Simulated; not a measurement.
**V_K-H (0) in a 54-atom cell of K2TiF6 (P-3m1)**

Aim: the structure, spin and electronic states of V_K-H in K2TiF6 (P-3m1) with charge 0. The model is a cell of 54 host atoms with 1 K taken out and 1 H put in.

Main program and level: unnamed code; plane-wave PAW DFT, r2SCAN; relaxation and single points of a defect supercell.

## 1. Set-up

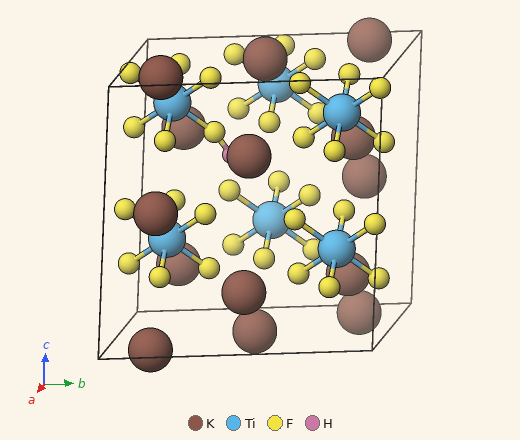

Start, viewed slightly off an axis; potassium brown, titanium blue, fluorine yellow, hydrogen pink. Some periodic images of atoms are drawn too.

The cell holds 54 atoms: 11 K, 6 Ti, 36 F and 1 H. Its edges and angles: a = 9.876 Å, b = 9.876 Å, c = 9.207 Å, α = 90.0°, β = 90.0°, γ = 120.0°. It derives from K2TiF6 (space group P-3m1). Nearest the centre at fractional (0.667, 0.667, 0.650): H54 at 1.78 Å, F41 at 2.79 Å, F44 at 2.79 Å, F37 at 2.79 Å, F47 at 2.87 Å, F49 at 2.87 Å, F51 at 2.87 Å, F50 at 2.87 Å.

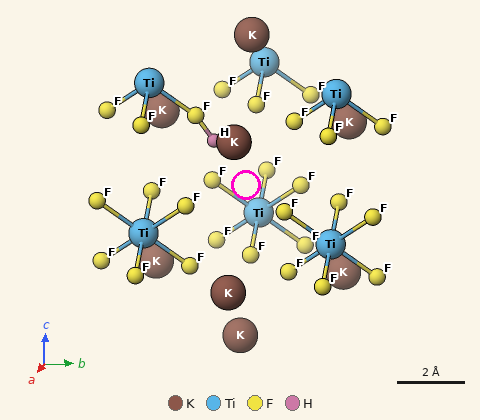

The atoms within 5 Å of the centre. A ring marks the centre wherever it is empty.

Screening for the image-charge correction: ε∞ = (2.35, 2.35, 2.30), ε0 = (9.48, 9.48, 10.72), from a response run on this crystal (DFPT, PBEsol) at that run's own cell.

The cell's shortest repeat is 9.2 Å.

## 2. Relaxing the atoms, r2SCAN

Each atom starts 0.05 Å or so off its site in a random direction: a symmetric start keeps its symmetry, and would miss off-centre moves and Jahn–Teller distortions. Forces are taken at the zone centre alone.

File q0.relax_smeared/input.yaml:

```yaml
crystal:
  lattice:
    - [8.55307385, 4.93811949, 0.0]
    - [-8.55307385, 4.93811949, 0.0]
    - [0.0, 0.0, 9.20712616]
  atoms:
    - { symbol: K, position: [0.0, 0.66666667, 0.35015226] }
    - { symbol: K, position: [0.33333333, 0.33333333, 0.35015226] }
    - { symbol: K, position: [0.66666667, 0.0, 0.35015226] }
    - { symbol: K, position: [0.0, 0.33333333, 0.14984774] }
    - { symbol: K, position: [0.33333333, 0.0, 0.14984774] }
    - { symbol: K, position: [0.66666667, 0.66666667, 0.14984774] }
    - { symbol: Ti, position: [0.0, 0.0, 0.0] }
    - { symbol: Ti, position: [0.33333333, 0.66666667, 0.0] }
    - { symbol: Ti, position: [0.66666667, 0.33333333, 0.0] }
    - { symbol: F, position: [0.15764019, 0.0, 0.38670694] }
    - { symbol: F, position: [0.49097353, 0.66666667, 0.38670694] }
    - { symbol: F, position: [0.82430686, 0.33333333, 0.38670694] }
    - { symbol: F, position: [0.0, 0.15764019, 0.38670694] }
    - { symbol: F, position: [0.33333333, 0.82430686, 0.38670694] }
    - { symbol: F, position: [0.66666667, 0.49097353, 0.38670694] }
    - { symbol: F, position: [0.17569314, 0.50902647, 0.38670694] }
    - { symbol: F, position: [0.50902647, 0.17569314, 0.38670694] }
    - { symbol: F, position: [0.84235981, 0.84235981, 0.38670694] }
    - { symbol: F, position: [0.15764019, 0.15764019, 0.11329306] }
    - { symbol: F, position: [0.49097353, 0.82430686, 0.11329306] }
    - { symbol: F, position: [0.82430686, 0.49097353, 0.11329306] }
    - { symbol: F, position: [0.17569314, 0.66666667, 0.11329306] }
    - { symbol: F, position: [0.50902647, 0.33333333, 0.11329306] }
    - { symbol: F, position: [0.84235981, 0.0, 0.11329306] }
    - { symbol: F, position: [0.0, 0.84235981, 0.11329306] }
    - { symbol: F, position: [0.33333333, 0.50902647, 0.11329306] }
    - { symbol: F, position: [0.66666667, 0.17569314, 0.11329306] }
    - { symbol: K, position: [0.0, 0.66666667, 0.85015226] }
    - { symbol: K, position: [0.33333333, 0.33333333, 0.85015226] }
    - { symbol: K, position: [0.66666667, 0.0, 0.85015226] }
    - { symbol: K, position: [0.0, 0.33333333, 0.64984774] }
    - { symbol: K, position: [0.33333333, 0.0, 0.64984774] }
    - { symbol: Ti, position: [0.0, 0.0, 0.5] }
    - { symbol: Ti, position: [0.33333333, 0.66666667, 0.5] }
    - { symbol: Ti, position: [0.66666667, 0.33333333, 0.5] }
    - { symbol: F, position: [0.15764019, 0.0, 0.88670694] }
    - { symbol: F, position: [0.49097353, 0.66666667, 0.88670694] }
    - { symbol: F, position: [0.82430686, 0.33333333, 0.88670694] }
    - { symbol: F, position: [0.0, 0.15764019, 0.88670694] }
    - { symbol: F, position: [0.33333333, 0.82430686, 0.88670694] }
    - { symbol: F, position: [0.66666667, 0.49097353, 0.88670694] }
    - { symbol: F, position: [0.17569314, 0.50902647, 0.88670694] }
    - { symbol: F, position: [0.50902647, 0.17569314, 0.88670694] }
    - { symbol: F, position: [0.84235981, 0.84235981, 0.88670694] }
    - { symbol: F, position: [0.15764019, 0.15764019, 0.61329306] }
    - { symbol: F, position: [0.49097353, 0.82430686, 0.61329306] }
    - { symbol: F, position: [0.82430686, 0.49097353, 0.61329306] }
    - { symbol: F, position: [0.17569314, 0.66666667, 0.61329306] }
    - { symbol: F, position: [0.50902647, 0.33333333, 0.61329306] }
    - { symbol: F, position: [0.84235981, 0.0, 0.61329306] }
    - { symbol: F, position: [0.0, 0.84235981, 0.61329306] }
    - { symbol: F, position: [0.33333333, 0.50902647, 0.61329306] }
    - { symbol: F, position: [0.66666667, 0.17569314, 0.61329306] }
    - { symbol: H, position: [0.666667, 0.555108, 0.801016] }
  host:
    repeats: [1, 1, 2]
    atoms:
      - { symbol: K, position: [0.0, 0.66666667, 0.70030452] }
      - { symbol: K, position: [0.33333333, 0.33333333, 0.70030452] }
      # ... 25 more atoms of the perfect host
basis:
  ecutwfc: 500
  xc_grid: 2
hamiltonian:
  xc: r2scan
  pseudopotentials: { kind: paw, paw: { folder: soft_1 } }
kpoints:
  mp_grid: { grid: [1, 1, 1] }
scf:
  occupations: { method: fermi_dirac, width: 0.01 }
  max_iter: 60
output:
  forces: true
  charged_corrections:
    epsilon: [2.35, 2.35, 2.3]
    static_epsilon: [9.48, 9.48, 10.72]
    defect_position: [0.666667, 0.666667, 0.649848]
relax:
  f_tol: 0.01
  max_steps: 80
  random_displacement: { amplitude: 0.05, seed: 3627 }
checkpoint:
  write: "../q0.relax_smeared.run"
  compress: false
  write_wavefunctions: true
  write_every: 100000
```

On the command line:

```bash
dft run input.yaml --threads 4 --pin off --max-ram 11304MiB --backend cpu --events-out ev --progress --plain --runs-dir out
```

Numbers of over 12 decimals in the logs are rounded to 6 here.

Log:

```text
[... repeated set-up lines and file paths are left out, and long positions are rounded to six places ...]
Engine: dft, aarch64-unknown-linux-gnu
Pseudopotentials: kind: paw
Pseudopotential: K, paw, valence charge 9, recommended cutoff 500 eV (meta_gga), soft_1/K.paw
Pseudopotential: Ti, paw, valence charge 12, recommended cutoff 500 eV (meta_gga), soft_1/Ti.paw
Pseudopotential: F, paw, valence charge 7, recommended cutoff 500 eV (meta_gga), soft_1/F.paw
Pseudopotential: H, paw, valence charge 1, recommended cutoff 500 eV (meta_gga), soft_1/H.paw
Functional definition: r2SCAN
  parameter k0 = 0.174
  parameter k1 = 0.065
  parameter a1 = 4.9479
  exchange = r2scan_x(k0 = k0, k1 = k1, a1 = a1)
  correlation = r2scan_c
Crystal: 54 atoms, lattice volume = 777.746 Å³
Basis set: ecut = 500 eV, 19761 PW (Γ), exchange–correlation on 150×150×144 points (8 copies of the dense FFT grid, shifted against one another)
Bands: 266, of which v1, the nominal top of the filled ones, is band 212 counted from 1 (211 counted from 0)
Symmetry: 1 space group operations
k-points: 1
Non-local potential: K, projectors of the file, l = 0: 3, l = 1: 2, l = 2: 2
Non-local potential: Ti, projectors of the file, l = 0: 3, l = 1: 2, l = 2: 3, l = 3: 1
Non-local potential: F, projectors of the file, l = 0: 2, l = 1: 2, l = 2: 1
Non-local potential: H, projectors of the file, l = 0: 2, l = 1: 1
PAW form: soft (Blöchl's): semilocal exchange-correlation on the pseudo side does not see the compensation charge
PAW frozen core: K, regenerated for the run's functional (the file was generated under x = pbe(κ = 0.804, μ = 0.219515), c = pbe(β = 0.066725))
PAW frozen core: Ti, regenerated for the run's functional (the file was generated under x = pbe(κ = 0.804, μ = 0.219515), c = pbe(β = 0.066725))
PAW frozen core: F, regenerated for the run's functional (the file was generated under x = pbe(κ = 0.804, μ = 0.219515), c = pbe(β = 0.066725))
PAW one-centre angular grid: K, 302 points (default); XC on 160 Gauss nodes
PAW one-centre angular grid: Ti, 590 points (default); XC on 160 Gauss nodes
PAW one-centre angular grid: F, 302 points (default); XC on 160 Gauss nodes
PAW one-centre angular grid: H, 302 points (default); XC on 160 Gauss nodes
Initial density: superposition of atomic densities (chi_scale 0.1, normalization cell, long waves kept (reshape's long-wave potential 0.41 eV rms))
Initial wavefunctions: pseudopotential atomic-orbital guess
Functional: x = r2scan, c = r2scan; τ floored in thin density (d = 2e-4 eV/Å³)
SCF iter   1: F=—  HF=-61269.468862 eV  |F-HF|=—  |Δ(HF+E_count)|=         —  Δρ=1.11e-1  dr2=1.07e2  dr2_τ=2.22e0  ethr=3.10e-3  ⟨swp⟩=5.0  Hψ=924  notcnv=0  defer=23
preconditioner: auto → Resta (q_TF=auto, 2.466 Å⁻¹)  ε∞=4.0  [insulator: Δε(μ)=2.234 eV  Ē_g=14.447 eV  σ=0.010 eV  W_gap=1.00  n_scr=198 (ndim 8)  ℏωp=25.1 eV  f_vac=0.021  D(μ)=0.00/eV (n_scr^D=0)  ε∞_Penn≈4.0]
SCF iter   2: F=—  HF=-61249.802520 eV  |F-HF|=—  |Δ(HF+E_count)|=    1.97e1  Δρ=5.68e-2  dr2=3.10e1  dr2_τ=2.67e0  ethr=3.10e-3  ⟨swp⟩=4.0  Hψ=529  notcnv=0  defer=49
SCF iter   3: F=—  HF=-61243.862418 eV  |F-HF|=—  |Δ(HF+E_count)|=    5.94e0  Δρ=2.13e-2  dr2=7.87e0  dr2_τ=1.49e-1  ethr=3.10e-3  ⟨swp⟩=3.0  Hψ=470  notcnv=0  defer=49
SCF iter   4: F=—  HF=-61241.395537 eV  |F-HF|=—  |Δ(HF+E_count)|=    2.47e0  Δρ=1.22e-2  dr2=1.57e0  dr2_τ=8.25e-2  ethr=1.86e-3  ⟨swp⟩=3.0  Hψ=509  notcnv=0  defer=45
SCF iter   5: F=—  HF=-61241.166164 eV  |F-HF|=—  |Δ(HF+E_count)|=   2.29e-1  Δρ=6.30e-3  dr2=2.65e-1  dr2_τ=2.02e-2  ethr=3.70e-4  ⟨swp⟩=3.0  Hψ=534  notcnv=0  defer=45
SCF iter   6: F=—  HF=-61241.133092 eV  |F-HF|=—  |Δ(HF+E_count)|=   3.31e-2  Δρ=3.30e-3  dr2=8.74e-2  dr2_τ=6.06e-3  ethr=6.26e-5  ⟨swp⟩=3.0  Hψ=642  notcnv=0  defer=45
SCF iter   7: F=—  HF=-61241.122574 eV  |F-HF|=—  |Δ(HF+E_count)|=   1.05e-2  Δρ=1.24e-3  dr2=1.28e-2  dr2_τ=9.23e-4  ethr=2.06e-5  ⟨swp⟩=3.0  Hψ=448  notcnv=0  defer=45
SCF iter   8: F=—  HF=-61241.124815 eV  |F-HF|=—  |Δ(HF+E_count)|=   2.24e-3  Δρ=5.54e-4  dr2=3.01e-3  dr2_τ=1.62e-4  ethr=3.01e-6  ⟨swp⟩=3.0  Hψ=444  notcnv=0  defer=45
SCF iter   9: F=—  HF=-61241.125192 eV  |F-HF|=—  |Δ(HF+E_count)|=   3.77e-4  Δρ=3.05e-4  dr2=6.76e-4  dr2_τ=3.98e-5  ethr=7.10e-7  ⟨swp⟩=2.0  Hψ=433  notcnv=0  defer=45
SCF iter  10: F=—  HF=-61241.127097 eV  |F-HF|=—  |Δ(HF+E_count)|=   1.90e-3  Δρ=1.19e-4  dr2=1.30e-4  dr2_τ=8.18e-6  ethr=1.59e-7  ⟨swp⟩=3.0  Hψ=441  notcnv=0  defer=45
SCF iter  11: F=—  HF=-61241.127160 eV  |F-HF|=—  |Δ(HF+E_count)|=   6.26e-5  Δρ=5.78e-5  dr2=2.54e-5  dr2_τ=1.82e-6  ethr=3.06e-8  ⟨swp⟩=2.0  Hψ=440  notcnv=0  defer=45
SCF iter  12: F=—  HF=-61241.127180 eV  |F-HF|=—  |Δ(HF+E_count)|=   2.00e-5  Δρ=2.73e-5  dr2=5.51e-6  dr2_τ=4.47e-7  ethr=5.98e-9  ⟨swp⟩=2.0  Hψ=405  notcnv=0  defer=45
SCF iter  13: F=-61241.127187 eV  HF=-61241.127187 eV  |F-HF|=6.29e-7  |Δ(HF+E_count)|=   7.06e-6  Δρ=9.44e-6  dr2=6.87e-7  dr2_τ=4.10e-8  ethr=5.90e-10  ⟨swp⟩=4.0  Hψ=832  notcnv=0
SCF 1 converged in 13 iterations: F = -61241.127187 eV  dr2 = 6.87e-7
  greatest PAW one-centre occupation: 1.000 electrons in one spin orbital (limit 2), on the Ti atom at site 6 (counted from 0), in its partial waves of l = 1
relax step   1: F+E_penalty+E_count = -61241.12718731 eV  Δ(F+E_penalty+E_count) = +0.000e0 eV  max|allowed force component| = 2.984e0 eV/Å  Δτ_max = 0.0000 Å  (13 SCF iters, dr2 threshold 2.50e-6 eV, accepted)
[... the SCF cycles and remarks between the steps are left out from here to the last step ...]
relax step   2: F+E_penalty+E_count = -61242.19652751 eV  Δ(F+E_penalty+E_count) = -1.069e0 eV  max|allowed force component| = 1.839e0 eV/Å  Δτ_max = 0.1950 Å  (7 SCF iters, dr2 threshold 1.00e-4 eV, accepted)
relax step   3: F+E_penalty+E_count = -61242.55938181 eV  Δ(F+E_penalty+E_count) = -3.629e-1 eV  max|allowed force component| = 8.485e-1 eV/Å  Δτ_max = 0.1432 Å  (7 SCF iters, dr2 threshold 1.00e-4 eV, accepted)
relax step   4: F+E_penalty+E_count = -61242.63991675 eV  Δ(F+E_penalty+E_count) = -8.053e-2 eV  max|allowed force component| = 1.982e0 eV/Å  Δτ_max = 0.1594 Å  (7 SCF iters, dr2 threshold 1.00e-4 eV, accepted)
relax step   5: F+E_penalty+E_count = -61242.77486452 eV  Δ(F+E_penalty+E_count) = -1.349e-1 eV  max|allowed force component| = 1.024e0 eV/Å  Δτ_max = 0.1991 Å  (7 SCF iters, dr2 threshold 1.00e-4 eV, accepted)
relax step   6: F+E_penalty+E_count = -61242.86909305 eV  Δ(F+E_penalty+E_count) = -9.423e-2 eV  max|allowed force component| = 3.163e-1 eV/Å  Δτ_max = 0.1953 Å  (6 SCF iters, dr2 threshold 1.00e-4 eV, accepted)
relax step   7: F+E_penalty+E_count = -61242.93812329 eV  Δ(F+E_penalty+E_count) = -6.903e-2 eV  max|allowed force component| = 4.213e-1 eV/Å  Δτ_max = 0.1986 Å  (7 SCF iters, dr2 threshold 9.53e-6 eV, accepted)
relax step   8: F+E_penalty+E_count = -61242.98031515 eV  Δ(F+E_penalty+E_count) = -4.219e-2 eV  max|allowed force component| = 2.194e-1 eV/Å  Δτ_max = 0.1944 Å  (7 SCF iters, dr2 threshold 1.69e-5 eV, accepted)
relax step   9: F+E_penalty+E_count = -61243.01649222 eV  Δ(F+E_penalty+E_count) = -3.618e-2 eV  max|allowed force component| = 3.010e-1 eV/Å  Δτ_max = 0.2000 Å  (8 SCF iters, dr2 threshold 1.31e-5 eV, accepted)
relax step  10: F+E_penalty+E_count = -61243.11028991 eV  Δ(F+E_penalty+E_count) = -9.380e-2 eV  max|allowed force component| = 3.007e-1 eV/Å  Δτ_max = 0.1940 Å  (7 SCF iters, dr2 threshold 2.46e-5 eV, accepted)
relax step  11: F+E_penalty+E_count = -61243.13856292 eV  Δ(F+E_penalty+E_count) = -2.827e-2 eV  max|allowed force component| = 6.723e-1 eV/Å  Δτ_max = 0.1757 Å  (7 SCF iters, dr2 threshold 9.02e-5 eV, accepted)
relax step  12: F+E_penalty+E_count = -61243.18453728 eV  Δ(F+E_penalty+E_count) = -4.597e-2 eV  max|allowed force component| = 2.643e-1 eV/Å  Δτ_max = 0.0920 Å  (7 SCF iters, dr2 threshold 1.00e-4 eV, accepted)
relax step  13: F+E_penalty+E_count = -61243.19377139 eV  Δ(F+E_penalty+E_count) = -9.234e-3 eV  max|allowed force component| = 1.055e-1 eV/Å  Δτ_max = 0.0657 Å  (7 SCF iters, dr2 threshold 1.08e-5 eV, accepted)
relax step  14: F+E_penalty+E_count = -61243.19685117 eV  Δ(F+E_penalty+E_count) = -3.080e-3 eV  max|allowed force component| = 4.382e-2 eV/Å  Δτ_max = 0.0290 Å  (7 SCF iters, dr2 threshold 1.72e-6 eV, accepted)
relax step  15: F+E_penalty+E_count = -61243.19733801 eV  Δ(F+E_penalty+E_count) = -4.868e-4 eV  max|allowed force component| = 9.689e-3 eV/Å  Δτ_max = 0.0129 Å  (7 SCF iters, dr2 threshold 3.06e-7 eV, accepted)
iter 1 solved again at ethr=3.64e-11 eV; its pass at ethr=3.10e-3 eV (dr2=1.55e-7 eV) is discarded
SCF iter   1: F=—  HF=-61243.197338 eV  |F-HF|=—  |Δ(HF+E_count)|=         —  Δρ=4.97e-6  dr2=1.55e-7  dr2_τ=1.40e-8  ethr=3.64e-11  ⟨swp⟩=1.0  Hψ=738  notcnv=0  defer=48
SCF iter   2: F=-61243.197338 eV  HF=-61243.197338 eV  |F-HF|=4.75e-9  |Δ(HF+E_count)|=   1.48e-8  Δρ=2.76e-6  dr2=6.53e-8  dr2_τ=4.90e-9  ethr=2.36e-11  ⟨swp⟩=2.0  Hψ=800  notcnv=0
SCF 16 converged in 2 iterations: F = -61243.197338 eV  dr2 = 6.53e-8
relax step  16: F+E_penalty+E_count = -61243.19733804 eV  Δ(F+E_penalty+E_count) = -2.572e-8 eV  max|allowed force component| = 9.656e-3 eV/Å  Δτ_max = 0.0000 Å  (2 SCF iters, accepted)
NSCF: frozen V_eff on 1 k-points
the band table was solved once a step of the walk had ended and its energy, with any forces and stress, was formed, with the checks that follow a solve (1016 applications of the Hamiltonian). They found nothing against the state; [...]
iter 1 solved again at ethr=1.54e-11 eV; its pass at ethr=3.10e-3 eV (dr2=6.54e-8 eV) is discarded
SCF iter   1: F=—  HF=-61243.197338 eV  |F-HF|=—  |Δ(HF+E_count)|=         —  Δρ=2.76e-6  dr2=6.53e-8  dr2_τ=4.90e-9  ethr=1.54e-11  ⟨swp⟩=1.0  Hψ=738  notcnv=0
SCF iter   2: F=-61243.197338 eV  HF=-61243.197338 eV  |F-HF|=3.59e-9  |Δ(HF+E_count)|=   6.72e-9  Δρ=1.67e-6  dr2=3.15e-8  dr2_τ=1.60e-9  ethr=1.54e-11  ⟨swp⟩=3.0  Hψ=573  notcnv=0
SCF 17 converged in 2 iterations: F = -61243.197338 eV  dr2 = 3.15e-8
NSCF: frozen V_eff on 1 k-points
the band table was solved once a step of the walk had ended and its energy, with any forces and stress, was formed, with the checks that follow a solve (818 applications of the Hamiltonian). They found nothing against the state; [...]
SCF converged after 2 iterations
Free energy (F): -61243.197338 eV
Harris-Foulkes:  -61243.197338 eV  (|F-HF|=3.59e-9)
Internal energy: -61243.197338 eV  (E = F + TS)
E sigma→0 (E₀):  -61243.197338 eV
Fermi energy:    3.439749 eV
--- Per-component energies (eV) ---
  E_band       = -4491.042509
  E_kinetic    = 11652.659188
  E_local      = -37676.467879  (includes V_loc(G=0)·N_el)
  E_nonlocal   = 3584.164782
  E_hartree    = 14314.420465
  E_xc         = -4925.612102
  E_vxc        = -7099.796259  (∫ρ·V_xc dr)
  E_paw        = -22418.223819  (= ΣΔE_a)
  E_vpaw       = -4069.665717  (= ΣTr[D̂ρ^β])
  E_aug_tail   = 0.010003  (compensation charges beyond the density's cutoff)
  E_vtau       = 489.213494  (kinetic-family band-sum trace: ∫τ·v_τ [+ j·A + Jᵃ·Aᵃ] dr)
  E_ewald      = -25769.339098
  E_core_change = -4.808877  (= ΣΔE_core)
  E_smearing   = -0.000000  (= −TS)
  E_closure    = 0.000000  (closes the sum)
  Σ components = -61243.197338   (vs F -61243.197338, Δ=0.00e0)
--- Forces (eV/Å), atoms counted from 1 ---
  atom   1  K     -0.00075648    -0.00652536     0.00282057
  atom   2  K      0.00215732     0.00050213     0.00056777
  [... 34 atoms left out ...]
  atom  37  F     -0.00150068    -0.00020392     0.00028101
  [... 3 atoms left out ...]
  atom  41  F     -0.00153071     0.00061977     0.00526409
  [... 2 atoms left out ...]
  atom  44  F      0.00086421     0.00031921     0.00151135
  [... 1 atom left out ...]
  atom  46  F      0.00034536    -0.00099874     0.00014282
  atom  47  F      0.00327320     0.00631378     0.00058431
  [... 1 atom left out ...]
  atom  49  F     -0.00108999    -0.00197335     0.00026863
  atom  50  F      0.00021303     0.00030526    -0.00079865
  atom  51  F     -0.00216806     0.00247520    -0.00091964
  atom  52  F     -0.00130671     0.00098539    -0.00025078
  [... 1 atom left out ...]
  atom  54  H      0.00127988     0.00632516    -0.00635716
  max |Σ_I F_I| component: 2.44e-3 eV/Å
--- Band table (eV) ---
  k-point 0: bands = ["-56.9367", "-56.8201", "-56.3984", "-56.3822", [... 258 left out ...] "13.3354", "13.3699", "13.4269", "13.4865"]
--- Relaxed structure (16 steps of the walk, 16 accepted, 0 SCFs on fresh bases) ---
  F+E_penalty+E_count = -61243.19733804 eV   max|allowed force component| = 9.656e-3 eV/Å
  atoms:
    - { symbol: K, position: [0.002218, 0.676223, 0.354860] }
    - { symbol: K, position: [0.323535, 0.337670, 0.357508] }
    [... 34 atoms left out ...]
    - { symbol: F, position: [0.488298, 0.662617, 0.899470] }
    [... 3 atoms left out ...]
    - { symbol: F, position: [0.670576, 0.479233, 0.849742] }
    [... 2 atoms left out ...]
    - { symbol: F, position: [0.849290, 0.844211, 0.897367] }
    [... 1 atom left out ...]
    - { symbol: F, position: [0.479244, 0.828163, 0.615132] }
    - { symbol: F, position: [0.790116, 0.486071, 0.636156] }
    [... 1 atom left out ...]
    - { symbol: F, position: [0.489396, 0.311444, 0.601069] }
    - { symbol: F, position: [0.842815, 0.006995, 0.612170] }
    - { symbol: F, position: [0.007867, 0.847473, 0.615007] }
    - { symbol: F, position: [0.319511, 0.504741, 0.613926] }
    [... 1 atom left out ...]
    - { symbol: H, position: [0.722002, 0.481009, 0.743484] }
```

Wall time 2.9 min (4 threads of Arm Neoverse V1, shared host); peak memory 1.3 GiB; 11 min of CPU time.

[end of part 1 of 2]

[Logs are printed without paths, hosts, clocks, repeated set-up lines and the standing remarks that a program may print on its own settings, such as how far it seeks lower states.]

[Hosts, paths, dates, database ids (printed as entryN), source tags and the programs' standing remarks are cut or masked in the printed files.]

[A defect's name tells the site on which it was built; relaxed atoms can leave that site.]

[For some hosts the program warned that the k-mesh of the response run may be too coarse for force constants and the static dielectric constant; such warnings are not shown here.]
